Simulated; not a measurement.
# Formation energy and levels of the substitutional impurity Ni_Sr in SrO (Fm-3m)

Aim: at which Fermi levels does Ni_Sr in SrO (Fm-3m) change its charge? The model is a cell of 54 host atoms with 1 Sr taken out and 1 Ni put in.

Calculated with an electronic-structure code; place-levels on r2SCAN runs: charge-transition levels and formation energies with image-charge correction and potential alignment at the atomic sites; PAW set soft_1.

In doubt: warnings of the run leave room for a lower electronic state (in some of the runs), so energies may not be the lowest and differences between runs may mislead.

**1. Set-up**

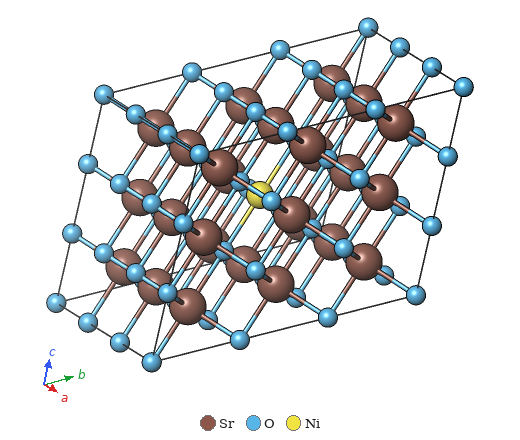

The starting structure, seen slightly off an axis (strontium brown, oxygen blue, nickel yellow). Bonds to atoms that aren't drawn are left out. Some periodic images of atoms are drawn too.

The cell holds 54 atoms: 26 Sr, 27 O and 1 Ni. Cell: a = 10.947 Å, b = 10.947 Å, c = 10.947 Å, α = 60.0°, β = 60.0°, γ = 60.0°. It derives from SrO (space group Fm-3m). Nearest the centre at fractional (0.500, 0.500, 0.500): Ni27 at 0.00 Å, O30 at 2.58 Å, O36 at 2.58 Å, O52 at 2.58 Å, O48 at 2.58 Å, O46 at 2.58 Å, O34 at 2.58 Å, Sr11 at 3.65 Å.

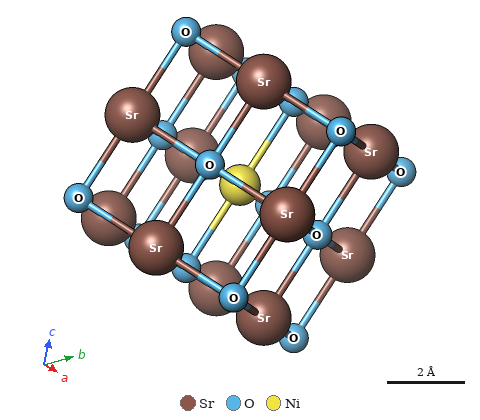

The atoms within 5 Å of the centre.

The host's dielectric constants go in as inputs: 3.86 for the electrons alone, 21.43 with the ions, computed on the host (DFPT, PBEsol, on the r2SCAN cell), and a cell off the functional's own equilibrium shifts the ionic part.

The cell's shortest repeat is 10.9 Å.

**2. The runs of each charge state**

A transition level is the Fermi level at which two charge states cost the same, so each charge needs its own total energy, at its own relaxed structure.

Random displacements of about 0.05 Å break the site symmetry at the start, so that the relaxation can reach a distorted minimum if there is one. Forces are taken at one point at (¼, ¼, ¼). The cell holds 1 electron more than the neutral one, with a uniform background that keeps it neutral on the whole. The electron count is odd, so at least one spin is unpaired; this run locks the moment at 1 μB.

The sampling was tested on the host first: at the k-points planned (1x1x1 shifted 0.25 0.25 0.25) its energy lies 0.003 eV an atom from the dense-mesh value, under the bound of 0.02 eV set for this test; that bounds the host's error, not the defect's.

One of the inputs; charge, spin and start change from state to state.

Input file qm1_M1.relax/input.yaml:

```yaml
crystal:
  lattice:
    - [0.0, 7.74040792, 7.74040792]
    - [7.74040792, 0.0, 7.74040792]
    - [7.74040792, 7.74040792, 0.0]
  atoms:
    - { symbol: Sr, position: [0.16666667, 0.16666667, 0.16666667] }
    - { symbol: O, position: [0.0, 0.0, 0.0] }
[... 6 atom lines left out ...]
    - { symbol: Sr, position: [0.16666667, 0.5, 0.5] }
[... 1 atom line left out ...]
    - { symbol: Sr, position: [0.16666667, 0.5, 0.83333333] }
[... 3 atom lines left out ...]
    - { symbol: Sr, position: [0.16666667, 0.83333333, 0.5] }
[... 2 atom lines left out ...]
    - { symbol: O, position: [0.0, 0.66666667, 0.66666667] }
[... 2 atom lines left out ...]
    - { symbol: Sr, position: [0.5, 0.16666667, 0.5] }
[... 1 atom line left out ...]
    - { symbol: Sr, position: [0.5, 0.16666667, 0.83333333] }
[... 1 atom line left out ...]
    - { symbol: Sr, position: [0.5, 0.5, 0.16666667] }
[... 1 atom line left out ...]
    - { symbol: Ni, position: [0.5, 0.5, 0.5], spin: 1.0 }
[... 1 atom line left out ...]
    - { symbol: Sr, position: [0.5, 0.5, 0.83333333] }
    - { symbol: O, position: [0.33333333, 0.33333333, 0.66666667] }
    - { symbol: Sr, position: [0.5, 0.83333333, 0.16666667] }
[... 1 atom line left out ...]
    - { symbol: Sr, position: [0.5, 0.83333333, 0.5] }
    - { symbol: O, position: [0.33333333, 0.66666667, 0.33333333] }
[... 1 atom line left out ...]
    - { symbol: O, position: [0.33333333, 0.66666667, 0.66666667] }
[... 2 atom lines left out ...]
    - { symbol: Sr, position: [0.83333333, 0.16666667, 0.5] }
[... 3 atom lines left out ...]
    - { symbol: Sr, position: [0.83333333, 0.5, 0.16666667] }
[... 1 atom line left out ...]
    - { symbol: Sr, position: [0.83333333, 0.5, 0.5] }
    - { symbol: O, position: [0.66666667, 0.33333333, 0.33333333] }
[... 1 atom line left out ...]
    - { symbol: O, position: [0.66666667, 0.33333333, 0.66666667] }
[... 3 atom lines left out ...]
    - { symbol: O, position: [0.66666667, 0.66666667, 0.33333333] }
[... 1 atom line left out ...]
    - { symbol: O, position: [0.66666667, 0.66666667, 0.66666667] }
  host:
    repeats: [3, 3, 3]
    atoms:
      - { symbol: Sr, position: [0.5, 0.5, 0.5] }
      - { symbol: O, position: [0.0, 0.0, 0.0] }
total_charge: -1
basis:
  ecutwfc: 500
  xc_grid: 2
hamiltonian:
  xc: r2scan
  pseudopotentials: { kind: paw, paw: { folder: soft_1 } }
kpoints:
  mp_grid: { grid: [1, 1, 1], shift: [0.25, 0.25, 0.25] }
magnetization:
  spin_polarized: true
  initial_magnetization: 1
  spin_locking: { lock_magnetization: hard }
scf:
  occupations: { method: fixed }
  max_iter: 60
output:
  forces: true
  charged_corrections:
    epsilon: 3.86
    static_epsilon: 21.43
    defect_position: [0.5, 0.5, 0.5]
relax:
  f_tol: 0.02
  max_steps: 80
  random_displacement: { amplitude: 0.05, seed: 1305 }
checkpoint:
  write: "../qm1_M1.relax.run"
  compress: false
  write_wavefunctions: true
  write_every: 100000
```

Launch:

```bash
$ dft run input.yaml --threads 4 --pin off --max-ram 15073MiB --backend cpu --events-out ev --progress --plain --runs-dir out
```

Defect states can disperse in a cell of this size, so the energy is taken again at a 2×2×2 shifted mesh, on the relaxed structure.

The run of this state that the levels use, under r2SCAN:

Input file qm1_M1.point/input.yaml:

```yaml
crystal:
  checkpoint: "../qm1_M1.relax.run"
  host: checkpoint
total_charge: -1
basis:
  ecutwfc: 500
  xc_grid: 2
hamiltonian:
  xc: r2scan
  pseudopotentials: { kind: paw, paw: { folder: soft_1 } }
kpoints:
  mp_grid: { grid: [2, 2, 2], shift: [0.5, 0.5, 0.5] }
magnetization:
  spin_polarized: true
  initial_magnetization: 1
  spin_locking: { lock_magnetization: hard }
scf:
  occupations: { method: fermi_dirac, width: 0.01 }
  max_iter: 60
output:
  forces: true
  eigenvalues: true
  charged_corrections:
    epsilon: 3.86
    static_epsilon: 21.43
    defect_position: [0.5, 0.5, 0.5]
  eigenstates: { localisation: true }
  populations: true
  efg: {}
checkpoint:
  read: "../qm1_M1.relax.run"
  write: "../qm1_M1.point.run"
  compress: false
  write_wavefunctions: false
  write_every: 100000
```

Relaxations under r2SCAN at one point at (¼, ¼, ¼); times on 4 threads of Arm Neoverse V1, shared host:

```csv
charge,moment (μB),occupations,outcome,steps,largest displacement against the far atoms (Å),time
−1,1,fixed,converged,13,1.10,12 min
0,0,fixed,not converged,-,-,87 s
0,0,fermi-dirac,converged,13,0.67,7 min
0,2,fixed,converged,13,0.79,10 min
+1,1,fixed,converged,15,0.71,17 min
+1,3,fixed,not converged,2,-,6.4 min
+1,3,fermi-dirac,converged,14,0.74,27 min
```

Single points under r2SCAN at a 2×2×2 shifted mesh; times on 4 threads of Arm Neoverse V1, shared host:

```csv
charge,moment (μB),occupations,outcome,time
−1,1,fermi-dirac,converged,4.9 min
0,0,fermi-dirac,converged,2.3 min
0,2,fermi-dirac,converged,5.2 min
+1,1,fermi-dirac,converged,6.6 min
+1,3,fermi-dirac,converged,6.5 min
```

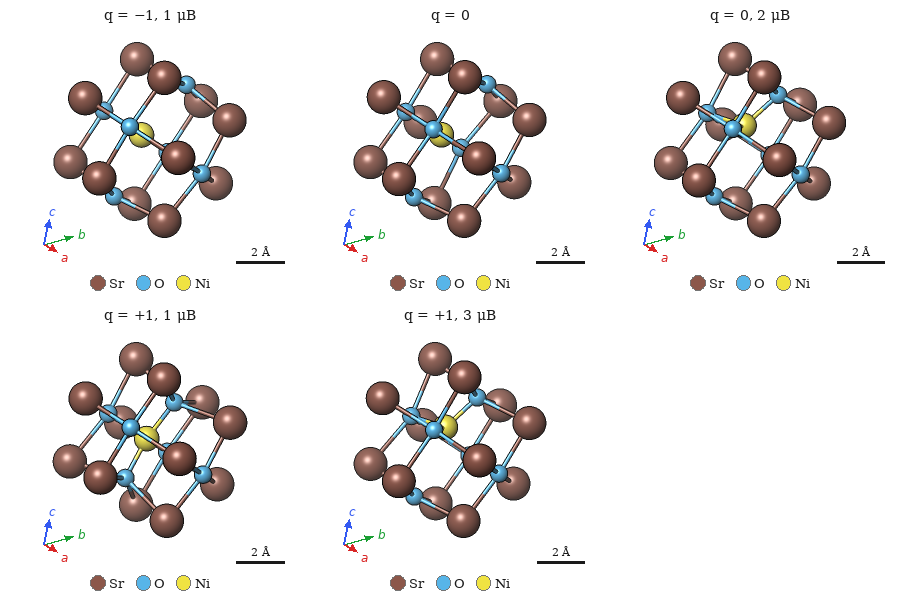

The structures near the centre after relaxation with r2SCAN, by charge.

Distances (Å) from Ni27 to the nearest atoms after relaxation with r2SCAN:

```csv
charge,moment (μB),1.,2.,3.,4.,5.,6.
−1,1,O 1.88,O 1.88,Sr 2.75,O 3.02,O 3.02,Sr 3.20
0,0,O 1.93,O 1.95,O 1.96,O 2.90,O 2.90,O 3.25
0,2,O 1.97,O 1.97,O 1.97,Sr 3.11,Sr 3.11,Sr 3.11
+1,1,O 1.93,O 1.95,O 1.98,O 1.98,Sr 3.19,O 3.21
+1,3,O 1.83,O 1.88,O 1.88,O 3.12,Sr 3.16,Sr 3.21
```

**3. Levels against the band edges, r2SCAN**

A charged cell interacts with its images and the background, and its potential has another zero than the host's. place-levels removes the first by a point-charge model, screened by the static dielectric constant since the ions have relaxed around the charge, and the second by comparing potentials at atoms far from the defect.

The host is a run of the defect-free crystal in the same cutoffs, grids and k-points, so that basis and sampling errors cancel in part in the differences. Its band edges come from a run of the primitive cell that searches the zone for them. Chemical potentials are energies per atom of Sr (fcc) and Ni (fcc), run with the same functional and cutoff.

Input file levels.point.yaml:

```yaml
host:
  run: host.point.run
  levels_from: { run: edges.point.run }
states: [qm1_M1.point.run, q0.point.run, q0_M2.point.run, qp1_M1.point.run, qp1_M3.point.run]
geometry_from:
  qm1_M1.point.run: qm1_M1.relax.run
  q0.point.run: q0.relax_smeared.run
  q0_M2.point.run: q0_M2.relax.run
  qp1_M1.point.run: qp1_M1.relax.run
  qp1_M3.point.run: qp1_M3.relax_smeared.run
chemical_potentials:
  Sr:
    energy: -3555.131429
    dataset: "<sha256 of the dataset>"
  Ni:
    energy: -5845.291662
    dataset: "<sha256 of the dataset>"
epsilon: 3.86
static_epsilon: 21.43
vertical:
  - { from: qm1_M1.point.run, to: qm1_M1.point_neutral.run }
  - { from: qp1_M1.point.run, to: qp1_M1.point_neutral.run }
  - { from: qp1_M3.point.run, to: qp1_M3.point_neutral.run }
```

Launch:

```bash
$ dft place-levels levels.point.yaml -- --threads 4 --pin off --max-ram 15073MiB
```

Numbers of over 12 decimals in the logs are rounded to 6 here.

What it wrote:

```text
[... repeated set-up lines and file paths are left out, and long positions are rounded to six places ...]
(+1/0) 0.217 eV above the valence edge, 3.582 eV under the conduction edge
(0/-1) 2.494 eV above the valence edge, 1.305 eV under the conduction edge
formation energy of charge +1: +4.904 eV with the Fermi level at the valence edge
formation energy of charge 0: +5.121 eV with the Fermi level at the valence edge
formation energy of charge -1: +7.615 eV with the Fermi level at the valence edge
vertical -1 to 0: no energy, since no alignment is typed
  the change from vertical[0].from (qm1_M1.point.run) to vertical[0].to (qm1_M1.point_neutral.run): by its spins about the atoms it stands at 0.392 0.500 0.500, with an rms radius of about 1.4 Å (0.7 0.9 0.9 Å across the planes of the cell's vectors); [...]
vertical +1 to 0: no energy, since no alignment is typed
  the change from vertical[1].from (qp1_M1.point.run) to vertical[1].to (qp1_M1.point_neutral.run): by its potential at epsilon 3.86 it stands at 0.430 0.496 0.496, with an rms radius of about 2.0 Å (1.0 1.2 1.2 Å across the planes of the cell's vectors); [...]
vertical +1 to 0: no energy, since no alignment is typed
  the change from vertical[2].from (qp1_M3.point.run) to vertical[2].to (qp1_M3.point_neutral.run): by its potential at epsilon 3.86 it stands at 0.466 0.466 0.598, with an rms radius of about 1.9 Å (1.1 1.1 1.0 Å across the planes of the cell's vectors); [...]
  edges by r2scan of host.levels_from (edges.point.run), its mesh sampled to repeats of 32.84 Å (the valence edge +0.086 eV and the conduction edge -0.223 eV from those of the host's own run), gap 3.799 eV; the host is sampled to repeats of 21.89 Å
  the defect's cells are sampled to repeats of 21.89 Å, like sampling
  charge +1: -113723.7186 eV with its correction of -0.012 eV, at epsilon 21.43, aligned at sites: -0.1119 eV, mean over 21 atomic sites at or beyond 5.47 Å from the defect at [0.5000, 0.5000, 0.5000], with +0.000000 for the charge's moments and without [...]
  charge 0: +0.000 eV for its dipole among its images, +0.067 omitted
  charge -1: -113705.9761 eV with its correction of +0.247 eV, at epsilon 21.43, aligned at sites: -0.1473 eV, mean over 21 atomic sites at or beyond 5.47 Å from the defect at [0.5000, 0.5000, 0.5000], with -0.000000 for the charge's moments and without [...]
  charge +1: states[4] (qp1_M3.point.run) stands 0.008 eV higher, with a moment of 3.00 μB against 1.00
  charge 0: states[1] (q0.point.run) stands 1.497 eV higher, with a moment of 0.00 μB against 2.00
  of states[3] (qp1_M1.point.run): its alignment with the host at atomic sites is doubtful: the cell is too small to show whether the defect's potential has decayed: take a larger one; [...]
  of states[2] (q0_M2.point.run): its alignment with the host at atomic sites is doubtful: the cell is too small to show whether the defect's potential has decayed: take a larger one; [...]
  of states[0] (qm1_M1.point.run): its alignment with the host at atomic sites is doubtful: the cell is too small to show whether the defect's potential has decayed: take a larger one; stability_check_not_made
  of states[4] (qp1_M3.point.run): its alignment with the host at atomic sites is doubtful: the cell is too small to show whether the defect's potential has decayed: take a larger one; stability_check_not_made; [...]
  of states[1] (q0.point.run): its alignment with the host at atomic sites is doubtful: the cell is too small to show whether the defect's potential has decayed: take a larger one
  of vertical[0].from (qm1_M1.point.run): stability_check_not_made
  vertical[0].to (qm1_M1.point_neutral.run): levels filled in part (TS 0.019 eV): its energy is of no whole electron's
  of vertical[1].from (qp1_M1.point.run): stability_check_not_made
  of vertical[2].from (qp1_M3.point.run): stability_check_not_made; of the run under geometry_from: minimisation_begun
  vertical[2].to (qp1_M3.point_neutral.run): levels filled in part (TS 0.025 eV): its energy is of no whole electron's
```

Run time: 0.66 s. Hardware: 4 threads of Arm Neoverse V1, shared host.

Levels between the charges placed, in eV above the valence top:

```csv
,gap (eV),(+1/0),(0/−1)
r2SCAN,3.80,0.22,2.49
```

Corrections by state:

```csv
charge,moment (μB),image terms and alignment (eV),band filling (eV),ε used,"over the lowest of its charge, as the program ranks them, band filling apart (eV)"
+1,1.0,-0.012,-,21.43,0.000
0,2.0,0.000,-,-,0.000
−1,1.0,0.247,-,21.43,0.000
+1,3.0,-0.006,-,21.43,0.008
0,0.0,0.000,-,-,1.497
```

The charged structures listed were also run neutral, and place-levels reads from each pair, by the potential or the spins, how wide the charge is by which they differ; that can be the carrier of either run.

```csv
charge,rms radius (Å),spread where it is widest against the cell (Å),wide from (Å),reading
+1,2.0,1.22,1.55,narrow
−1,1.4,0.89,1.55,narrow
```

The neutral runs of these pairs need not share the spin of the lowest neutral state, and very wide values only mean spread over the cell.

From the program's caveats on the states, each cut to its opening words:

- charge +1 (1 μB), 0 (2 μB), −1 (1 μB), +1 (3 μB), 0: its alignment with the host at atomic sites is doubtful: the cell is too small to show whether the defect's potential has decayed: take a larger one
- charge +1 (1 μB): the far atoms show a dipole or second moment of the defect's charge, for which the correction takes or leaves out 0.063 eV: further moments aren't read, and [...]
- charge +1 (1 μB), 0 (2 μB), −1 (1 μB), +1 (3 μB): flagged: stability check not made
- charge 0 (2 μB): the far atoms show a dipole or second moment of the defect's charge, for which the correction takes or leaves out 0.067 eV: further moments aren't read, and [...]

The host's formation energy from the elements is -2.976 eV per atom; it sets how far the chemical potentials can move.

Limit set by the element alone; other compounds of these elements are not counted. Chemical potentials from the elements' reference states: O 0.00 eV, Sr -5.95 eV, Ni 0.00 eV. Formation energy by charge state (O-rich; gap 3.80 eV):

```csv
charge,at valence top (eV),at conduction bottom (eV),correction included (eV)
+1,-1.05,2.75,-0.01
0,-0.83,-0.83,0.00
−1,1.66,-2.13,0.25
```

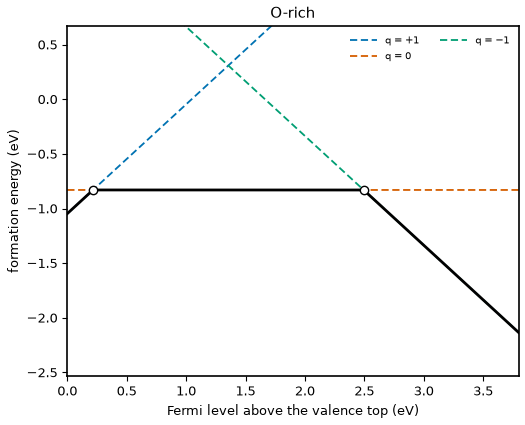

Formation energy against Fermi level; the thick line follows the lowest charge state and circles mark the transition levels.

Limit set by the element alone; other compounds of these elements are not counted. Chemical potentials from the elements' reference states: Sr 0.00 eV, O -5.95 eV, Ni 0.00 eV. Formation energy by charge state (Sr-rich; gap 3.80 eV):

```csv
charge,at valence top (eV),at conduction bottom (eV),correction included (eV)
+1,4.90,8.70,-0.01
0,5.12,5.12,0.00
−1,7.62,3.82,0.25
```

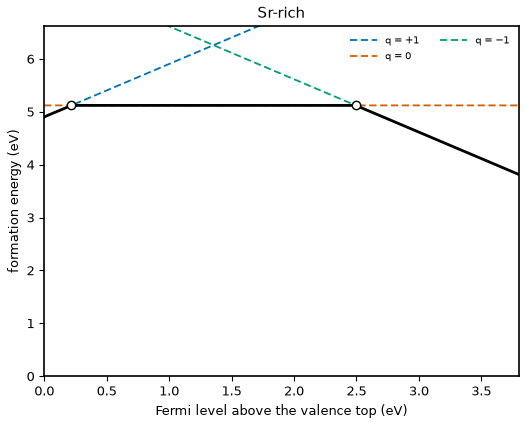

Formation energy against Fermi level; the thick line follows the lowest charge state and circles mark the transition levels.

Charge transition levels, in eV, zero at the valence-band top of the host:

```csv
,conduction bottom,valence top
Ni_Sr,3.80,0.00
```

```csv
,level,energy (eV)
Ni_Sr,(+1/0),0.22
Ni_Sr,(0/−1),2.49
```

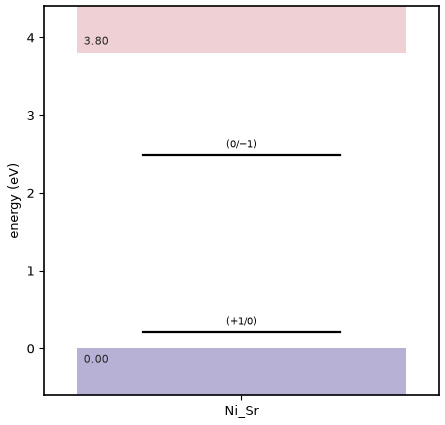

Charge transition levels. Shaded: valence and conduction bands.

**4. Outcome**

| Item | Value |
| --- | --- |
| gap of the host | 3.80 eV (r2SCAN) |
| level (plus 1/0) | 0.22 eV above the valence top |
| level (0/minus 1) | 2.49 eV above the valence top |
| lowest of the charges placed, just above the valence top (0.02 eV) | +1 |
| lowest of the charges placed, just below the conduction bottom (0.02 eV) | −1 |
| lowest formation energy at mid-gap of the charges run, O-rich | -0.83 eV |
| lowest formation energy at mid-gap of the charges run, Sr-rich | 5.12 eV |

**Reading.** Of the charges placed (−1, 0 and +1), the lowest changes at 0.22 eV (+1/0) and 2.49 eV (0/−1) above the valence top, in a gap of 3.80 eV. Charges above +1 and below −1 were not placed, so these runs say nothing of levels that involve them. States placed: +1 at 1 μB and 3 μB; 0 at 2 μB and 0 μB; −1 at 1 μB. Other spin states or structures, where not listed, weren't placed. At charge −1 the atom put in ends up to 1.1 Å from its starting place, so the name tells the start alone and the levels can join different sites. Ni is taken at its element; compounds, which aren't counted here, bound the chemical potentials and would shift these formation energies. The lowest formation energy (O-rich) is negative across the gap, so the defect would form by itself: these chemical potentials lie beyond what competing compounds allow, or the host is unstable against it. The program doubts the alignment of potentials for at least one state, a sign that the cell is small. What this leaves open: r2SCAN makes the gap too small and tends to spread out bound carriers; where a gas molecule sets a chemical potential or the host's formation energy, its binding is uncorrected.

[Logs are printed without paths, hosts, clocks, repeated set-up lines and the standing remarks that a program may print on its own settings, such as how far it seeks lower states.]

[Hosts, paths, dates, database ids (printed as entryN), source tags and the programs' standing remarks are cut or masked in the printed files.]

[Where a table of states has a column of steps, it counts the stored structures, which are thinned; the runs took as many ionic steps or more.]

[A defect's name tells the site on which it was built; relaxed atoms can leave that site.]

[For some hosts the program warned that the k-mesh of the response run may be too coarse for force constants and the static dielectric constant; such warnings are not shown here.]
